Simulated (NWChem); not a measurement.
**SF4 (sulfur tetrafluoride) at HF/6-311G(d,p)**

What is the vertical ionisation energy of SF4 (sulfur tetrafluoride) at HF/6-311G**? 

The results are computed with NWChem 7.3.0.

**What was measured.**

NIST CCCBDB quotes, for the gas: dipole moment 0.63 D.

How close the calculation comes is told below.

### Step 1. The molecule

SF4 has 5 atoms, charge 0, and is taken as a singlet. SMILES: `FS(F)(F)F`. The shape is that of a PBE0-D4/def2-TZVP optimisation.

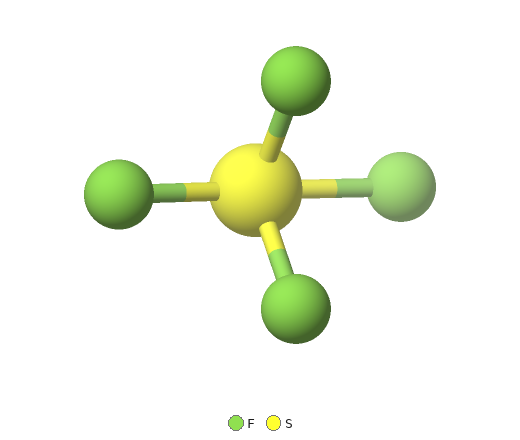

The structure, seen from a chosen angle (fluorine green, sulfur yellow).

### Step 2. The energy at HF/6-311G(d,p)

f4s.nw reads:

```
start f4s
memory stack 880 mb heap 220 mb global 1100 mb
geometry units atomic noautosym nocenter noautoz
  F   -1.06051430  -0.43085756   2.21627080
  S    0.12094247  -0.67538812  -0.45920345
  F    2.90394214  -0.87305347   0.92861142
  F   -2.72139459  -0.14607583  -1.62176296
  F    0.75702429   2.12518600  -1.06410478
end
basis spherical bse
  * library 6-311G**
end
scf
  singlet
  rhf
  thresh 1e-08
  maxiter 80
  noprint "final vectors analysis"
end
task scf energy
```

Command:

```
$ nwchem f4s.nw > f4s.out
```

Log:

```text
[...]
  functions       =    98
[...]
  wavefunction    = RHF
[...]
         Total SCF energy =   -795.249999847059
      One-electron energy =  -1698.921388695259
      Two-electron energy =    604.952349963213
 Nuclear repulsion energy =    298.719038884988
        Time for solution =     13.6s
[...]
```

Run time: 15 s. Hardware: 1 thread of Intel Xeon Platinum 8259CL at 2.50GHz (Skylake/Cascade Lake), shared host; peak memory 0.097 GiB.

### Step 3. The doublet cation, same level

mol.nw reads:

```
echo
START mol
memory 2200 mb
charge 1

GEOMETRY units angstroms noautosym nocenter noautoz
  F    -0.561200   -0.228000    1.172800
  S     0.064000   -0.357400   -0.243000
  F     1.536700   -0.462000    0.491400
  F    -1.440100   -0.077300   -0.858200
  F     0.400600    1.124600   -0.563100
END

BASIS spherical bse
  * library 6-311G**
END

SCF
  doublet
  uhf
  thresh 1e-08
  maxiter 80
  noprint "final vectors analysis"
END

TASK scf energy
```

Command:

```
$ nwchem mol.nw > mol.out
```

Log:

```text
[...]
  functions       =    98
[...]
  wavefunction    = UHF
[...]
         Total SCF energy =   -794.794816109272
      One electron energy =  -1683.071040253362
      Two electron energy =    589.557163566637
 Nuclear repulsion energy =    298.719060577453
                       Sz =      0.5000
                 Sz(Sz+1) =      0.7500
                      S^2 =      0.8391
[...]
```

Wall time 29 s (1 thread of Intel Xeon Platinum 8259CL at 2.50GHz (Skylake/Cascade Lake), shared host); peak memory 0.098 GiB.

### Step 4. Outcome

Level: HF/6-311G**.

| quantity | value |
| --- | --- |
| singlet SF4: total energy | -795.25000 Eh |
| singlet SF4: dipole moment | 1.20 D |
| doublet cation: total energy | -794.79482 Eh |
| doublet cation: ⟨S²⟩ | 0.839 |
| vertical ionisation energy (to the doublet cation) | 12.386 eV |

What this shows: Removing an electron at fixed nuclei costs 12.39 eV (286 kcal/mol). Mulliken charges (singlet SF4) run from -0.47 on F3 to +1.61 on S2; they depend strongly on the basis. At HF/6-311G**: Experiment gives 0.63 D for the dipole moment (NIST CCCBDB), so the computed value is 0.57 D (91 %) too high. Mulliken charges (doublet cation) run from -0.24 on F1 to +1.79 on S2; they depend strongly on the basis.
